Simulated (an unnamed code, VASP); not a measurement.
# Fe2P2O7 in two plane-wave programs, part 2 of 2

One calculation is typed for both programs; each brings its own data sets and cutoff. How far apart do they land?

VASP 6.6.1 and the unnamed code.

So far. Step 2 (VASP: single point, LDA, DFT+U): The run ends at a pressure of -10.22 GPa, with forces up to 1.4 eV/Å.

## 3. The unnamed code: single point, LDA, DFT+U

Level of this step: the unnamed code beside VASP: Kohn-Sham DFT, plane waves, LDA, DFT+U (unnamed code).

The unnamed code runs on its default PAW (the set named soft_2) files.

The same cell, functional (in two slightly different forms), mesh and smearing now go to the unnamed code, which takes its cutoff from its data sets.

File input.yaml:

```yaml
crystal:
  lattice:
    - [4.4452338928, 0.0098022343, 0.0228697615]
    - [-0.8037541596, 5.101120366, -0.0094832425]
    - [-0.7288915193, -1.4134316752, 5.122934486]
  atoms:
    - { symbol: Fe, position: [0.4843319318, 0.3164194366, 0.6966524948] }
    - { symbol: Fe, position: [0.5156680682, 0.6835805634, 0.3033475052] }
    - { symbol: P, position: [0.0928446498, 0.7799942829, 0.7829621338] }
    - { symbol: P, position: [0.9071553502, 0.2200057171, 0.2170378662] }
    - { symbol: O, position: [0.2821569086, 0.6175228078, 0.9213215895] }
    - { symbol: O, position: [0.7178430914, 0.3824771922, 0.0786784105] }
    - { symbol: O, position: [0.2805885902, 0.9327297318, 0.6276664447] }
    - { symbol: O, position: [0.7194114098, 0.0672702682, 0.3723335553] }
    - { symbol: O, position: [0.2147719566, 0.3854355529, 0.3753819963] }
    - { symbol: O, position: [0.7852280434, 0.6145644471, 0.6246180037] }
    - { symbol: O, position: [0.0, 0.0, 0.0] }
hamiltonian:
  xc: lda
  pseudopotentials: { kind: paw }
  hubbard: { sites: [{ species: Fe, l: d, u_eff: 2.0 }] }
kpoints:
  mp_grid: { grid: [4, 4, 3] }
scf:
  occupations: { method: gaussian, width: 0.05 }
  n_extra_bands: 6
output:
  forces: true
  stress: true
  eigenvalues: true
  write_density: true
  write_potential: true
  elf: true
  volumetric_format: npy
```

On the command line:

```
$ dft run input.yaml --threads 4 --pin off --max-ram 9216MiB --backend cpu --events-out ev --progress --plain --runs-dir out
```

Numbers of over 12 decimals in the logs are rounded to 6 here.

Log:

```text
Fe: projections on atomic orbitals take those of the free atom [Ne] 3s2 3p6 3d6 4s2, of charge +0.00 (hamiltonian.pseudopotentials.projection_atoms); the dataset's partial waves leave at most 1.1e-6 of an orbital's norm unspanned inside its sphere
P: projections on atomic orbitals take those of the free atom [Ne] 3s2 3p3, of charge +0.00 (hamiltonian.pseudopotentials.projection_atoms); the dataset's partial waves leave at most 1.0e-7 of an orbital's norm unspanned inside its sphere
O: projections on atomic orbitals take those of the free atom [He] 2s2 2p4, of charge +0.00 (hamiltonian.pseudopotentials.projection_atoms); the dataset's partial waves leave at most 1.9e-8 of an orbital's norm unspanned inside its sphere
scf.n_extra_bands = 6 over 42 filled bands (N_el = 84.0): the run solves 48 bands
Engine: dft, aarch64-unknown-linux-gnu
Pseudopotentials: kind: paw
Pseudopotential: Fe, paw, valence charge 16, recommended cutoff 420 eV (normal), Fe.paw
Pseudopotential: P, paw, valence charge 5, recommended cutoff 420 eV (normal), P.paw
Pseudopotential: O, paw, valence charge 6, recommended cutoff 420 eV (normal), O.paw
Functional definition: SPW92
  exchange = slater_x
  correlation = pw_c
Crystal: 11 atoms, lattice volume = 116.258 Å³
Basis set: ecut = 420 eV, 2289 PW (Γ)
Bands: 48, of which v1, the nominal top of the filled ones, is band 42 counted from 1 (41 counted from 0)
Symmetry: 2 space group operations
Space group: P-1 (ITA 2), of the structure as read, at distance tolerance 4.9e-5 Å
k-points: 26 of 48
Non-local potential: Fe, projectors of the file, l = 0: 3, l = 1: 2, l = 2: 3, l = 3: 1
Non-local potential: P, projectors of the file, l = 0: 2, l = 1: 2, l = 2: 2
Non-local potential: O, projectors of the file, l = 0: 2, l = 1: 2, l = 2: 1
PAW form: soft (Blöchl's): semilocal exchange-correlation on the pseudo side does not see the compensation charge
PAW frozen core: Fe, regenerated for the run's functional, and the local potential with it (the file was generated under x = pbe(κ = 0.804, μ = 0.219515), c = pbe(β = 0.066725))
PAW frozen core: P, regenerated for the run's functional, and the local potential with it (the file was generated under x = pbe(κ = 0.804, μ = 0.219515), c = pbe(β = 0.066725))
PAW frozen core: O, regenerated for the run's functional, and the local potential with it (the file was generated under x = pbe(κ = 0.804, μ = 0.219515), c = pbe(β = 0.066725))
PAW one-centre angular grid: Fe, 590 points (default); XC on 64 Gauss nodes
PAW one-centre angular grid: P, 110 points (default); XC on 64 Gauss nodes
PAW one-centre angular grid: O, 110 points (default); XC on 64 Gauss nodes
Initial density: superposition of atomic densities (chi_scale 0.1, normalization cell, long waves of neutral atoms under a Hubbard term (reshape's long-wave potential 0.13 eV rms, cloud 1.98 Å wide))
Initial wavefunctions: pseudopotential atomic-orbital guess
Functional: x = slater, c = lda
SCF iter   1: F=—  HF=-14200.646757 eV  |F-HF|=—  |Δ(HF+E_count)|=         —  Δρ=4.83e-1  dr2=3.16e2  ethr=3.10e-3  ⟨swp⟩=9.3  Hψ=5537  notcnv=0
preconditioner: auto → Kerker (q_TF=auto, 2.584 Å⁻¹)  [metal: Δε(μ)=0.034 eV  Ē_g=9.487 eV  σ=0.050 eV  W_gap=0.35  n_scr=32 (ndim 8)  ℏωp=28.4 eV  f_vac=0.005  D(μ)=9.15/eV (n_scr^D=106)]
SCF iter   2: F=—  HF=-14210.871575 eV  |F-HF|=—  |Δ(HF+E_count)|=    1.02e1  Δρ=5.37e-1  dr2=2.51e2  ethr=3.10e-3  ⟨swp⟩=12.4  Hψ=5302  notcnv=0  defer=36
SCF iter   3: F=—  HF=-14178.579384 eV  |F-HF|=—  |Δ(HF+E_count)|=    3.23e1  Δρ=1.82e-1  dr2=1.85e1  ethr=3.10e-3  ⟨swp⟩=6.6  Hψ=3390  notcnv=0  defer=19
SCF iter   4: F=—  HF=-14175.479228 eV  |F-HF|=—  |Δ(HF+E_count)|=    3.10e0  Δρ=3.89e-2  dr2=9.62e-1  ethr=3.10e-3  ⟨swp⟩=4.1  Hψ=3024  notcnv=0  defer=49
SCF iter   5: F=—  HF=-14175.605201 eV  |F-HF|=—  |Δ(HF+E_count)|=   1.26e-1  Δρ=1.81e-2  dr2=2.33e-1  ethr=1.15e-3  ⟨swp⟩=4.2  Hψ=2971  notcnv=0  defer=50
SCF iter   6: F=—  HF=-14175.608567 eV  |F-HF|=—  |Δ(HF+E_count)|=   3.37e-3  Δρ=1.47e-2  dr2=1.24e-1  ethr=2.78e-4  ⟨swp⟩=3.1  Hψ=2587  notcnv=0  defer=50
SCF iter   7: F=—  HF=-14175.601764 eV  |F-HF|=—  |Δ(HF+E_count)|=   6.80e-3  Δρ=1.02e-2  dr2=5.26e-2  ethr=1.47e-4  ⟨swp⟩=2.9  Hψ=2063  notcnv=0  defer=50
SCF iter   8: F=—  HF=-14175.603355 eV  |F-HF|=—  |Δ(HF+E_count)|=   1.59e-3  Δρ=4.25e-3  dr2=1.42e-2  ethr=6.27e-5  ⟨swp⟩=3.2  Hψ=2246  notcnv=0  defer=50
SCF iter   9: F=—  HF=-14175.601534 eV  |F-HF|=—  |Δ(HF+E_count)|=   1.82e-3  Δρ=2.18e-3  dr2=4.10e-3  ethr=1.70e-5  ⟨swp⟩=2.6  Hψ=1896  notcnv=0  defer=50
SCF iter  10: F=—  HF=-14175.600739 eV  |F-HF|=—  |Δ(HF+E_count)|=   7.95e-4  Δρ=4.00e-4  dr2=2.34e-4  ethr=4.88e-6  ⟨swp⟩=2.0  Hψ=2173  notcnv=0  defer=50
SCF iter  11: F=—  HF=-14175.600711 eV  |F-HF|=—  |Δ(HF+E_count)|=   2.84e-5  Δρ=1.10e-4  dr2=2.64e-5  ethr=2.79e-7  ⟨swp⟩=2.1  Hψ=1981  notcnv=0  defer=50
SCF iter  12: F=—  HF=-14175.600711 eV  |F-HF|=—  |Δ(HF+E_count)|=   2.88e-7  Δρ=1.02e-4  dr2=1.06e-5  ethr=3.15e-8  ⟨swp⟩=2.0  Hψ=2070  notcnv=0  defer=50
SCF iter  13: F=—  HF=-14175.600709 eV  |F-HF|=—  |Δ(HF+E_count)|=   2.06e-6  Δρ=4.00e-5  dr2=2.38e-6  ethr=1.27e-8  ⟨swp⟩=2.0  Hψ=2082  notcnv=0  defer=50
SCF iter  14: F=—  HF=-14175.600709 eV  |F-HF|=—  |Δ(HF+E_count)|=   3.93e-7  Δρ=1.19e-5  dr2=2.52e-7  ethr=2.83e-9  ⟨swp⟩=2.2  Hψ=1901  notcnv=0  defer=50
SCF iter  15: F=-14175.600709 eV  HF=-14175.600709 eV  |F-HF|=7.96e-8  |Δ(HF+E_count)|=   1.35e-8  Δρ=8.90e-6  dr2=8.30e-8  ethr=1.19e-10  ⟨swp⟩=24.9  Hψ=12267  notcnv=0
SCF 1 converged in 15 iterations: F = -14175.600709 eV  dr2 = 8.30e-8
  greatest PAW one-centre occupation: 1.002 electrons in one spin orbital (limit 2), on the Fe atom at site 1 (counted from 0), in its partial waves of l = 1
SCF converged after 15 iterations
Free energy (F): -14175.600709 eV
Harris-Foulkes:  -14175.600709 eV  (|F-HF|=7.96e-8)
Internal energy: -14175.600709 eV  (E = F + TS)
E sigma→0 (E₀):  -14175.600709 eV
Fermi energy:    8.967921 eV
--- Per-component energies (eV) ---
  E_band       = -798.372168
  E_kinetic    = 2081.100271
  E_local      = -8798.907696  (includes V_loc(G=0)·N_el)
  E_nonlocal   = 874.316976
  E_hartree    = 3503.364189
  E_xc         = -859.973934
  E_vxc        = -1072.243161  (∫ρ·V_xc dr)
  E_hubbard    = 1.201766  (on-site DFT+U / exact-exchange correction)
  E_vhub       = -10.720529  (the Hubbard potential's part of the band-sum identity)
  E_paw        = -4728.068676  (= ΣΔE_a)
  E_vpaw       = -878.681043  (= ΣTr[D̂ρ^β])
  E_aug_tail   = 0.019553  (compensation charges beyond the density's cutoff)
  E_ewald      = -6250.369381
  E_core_change = 1.716225  (= ΣΔE_core)
  E_smearing   = -0.000000  (= −TS)
  E_closure    = -0.000000  (closes the sum)
  Σ components = -14175.600709   (vs F -14175.600709, Δ=0.00e0)
--- Forces (eV/Å), atoms counted from 1 ---
  atom   1  Fe     0.39745880     1.24894833    -0.68048178
  atom   2  Fe    -0.39745880    -1.24894833     0.68048178
  atom   3  P      0.05497915     0.52150944     0.09459733
  atom   4  P     -0.05497915    -0.52150944    -0.09459733
  atom   5  O      0.58965371    -0.91899989     0.56285190
  atom   6  O     -0.58965371     0.91899989    -0.56285190
  atom   7  O      0.10164382     0.28672932    -0.37049612
  atom   8  O     -0.10164382    -0.28672932     0.37049612
  atom   9  O      1.30256479     0.22716409     0.78269474
  atom  10  O     -1.30256479    -0.22716409    -0.78269474
  atom  11  O      0.00000000     0.00000000     0.00000000
  max |Σ_I F_I| component: 0.00e0 eV/Å
--- Stress (GPa, compression-positive) ---
       -8.378333       3.275018       1.027843
        3.275028      -7.337691      -0.683976
        1.027857      -0.683980     -13.137589
  P = ⅓ Tr σ = -9.6179 GPa (-96.179 kbar)
--- Band table (eV; the first three rows and the last of 26) ---
  k-point 0: bands = [... 38 lower, 7.8368, 8.0118, 8.1216, 8.3040, 9.7074, 9.7469, 9.8512, 10.2603, ... 2 higher]
  k-point 1: bands = [... 38 lower, 7.8919, 7.9434, 8.1905, 8.2775, 9.6770, 9.8645, 10.0929, 10.3213, ... 2 higher]
  k-point 2: bands = [... 38 lower, 7.9329, 8.0399, 8.1320, 8.1910, 9.6491, 9.7991, 9.9963, 10.3228, ... 2 higher]
  k-point 25: bands = [... 38 lower, 7.8511, 7.9462, 8.2444, 8.3522, 9.6369, 9.9588, 10.0268, 10.1861, ... 2 higher]
Occupation matrices written to <dir>
```

It took 6.7 s on 4 threads of Arm Neoverse V1, shared host; peak memory 0.59 GiB; 26 s of CPU time.

The run ends at a pressure of -9.62 GPa, with forces up to 1.5 eV/Å.

## 4. Differences

Known differences besides the PAW data sets themselves: U acts on the PAW sphere in VASP and on atomic orbitals in the unnamed code, so only states and trends compare; the two LDA forms differ slightly; the data sets hold 84 valence electrons in the unnamed code (default PAW (the set named soft_2) files) and 68 in VASP; the cutoff is 420 eV in the unnamed code and 480 eV in VASP (PREC = Normal); the unnamed code makes its cores anew for this functional, VASP keeps those of its LDA data sets. Total energies have different zeros and are not compared.

Both answers:

```csv
quantity,unnamed code,VASP,difference
pressure (GPa),-9.62,-10.22,+0.61
gap on the k mesh (eV),1.231,1.126,+0.105
```

Forces on 10 of the 11 atoms, picked by the larger force of the two programs (eV/Å; atoms numbered as in POSCAR):

```csv
atom,"unnamed code x, y, z","VASP x, y, z"
Fe1,"0.397, 1.249, -0.680","0.393, 1.196, -0.658"
Fe2,"-0.397, -1.249, 0.680","-0.393, -1.196, 0.658"
P3,"0.055, 0.522, 0.095","0.006, 0.535, 0.121"
P4,"-0.055, -0.522, -0.095","-0.006, -0.535, -0.121"
O5,"0.590, -0.919, 0.563","0.539, -0.846, 0.533"
O6,"-0.590, 0.919, -0.563","-0.539, 0.846, -0.533"
O7,"0.102, 0.287, -0.370","0.084, 0.228, -0.338"
O8,"-0.102, -0.287, 0.370","-0.084, -0.228, 0.338"
O9,"1.303, 0.227, 0.783","1.199, 0.202, 0.739"
O10,"-1.303, -0.227, -0.783","-1.199, -0.202, -0.739"
```

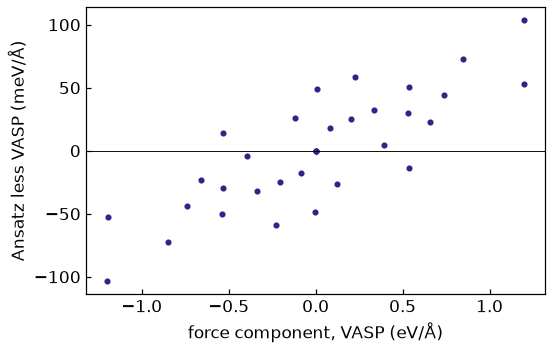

Difference of the force components against their size.

The forces differ by 45 meV/Å r.m.s., which is 7.6 % of the r.m.s. force of 0.59 eV/Å (both taken over all components). The unnamed code's pressure holds a Pulay correction of 1.00 GPa; VASP's holds none.

## 5. Outcome

```yaml
r_m_s_force_difference_single_point_lda_dft_u: 7.6 % of the r.m.s. force
```

**Reading.** The r.m.s. force difference is 7.6 % of the r.m.s. force (single point, LDA, DFT+U), beyond the 3 % picked in this series as the mark of a large difference. How closely two codes agree says nothing of how well the functional describes the real material.

[Lines on the potential files, build, host, timing and source positions are cut from VASP's logs without a mark.]

[Logs are printed without paths, hosts, clocks, repeated set-up lines and the standing remarks that a program may print on its own settings, such as how far it seeks lower states.]

[Hosts, paths, dates, database ids (printed as entryN), source tags and the programs' standing remarks are cut or masked in the printed files.]
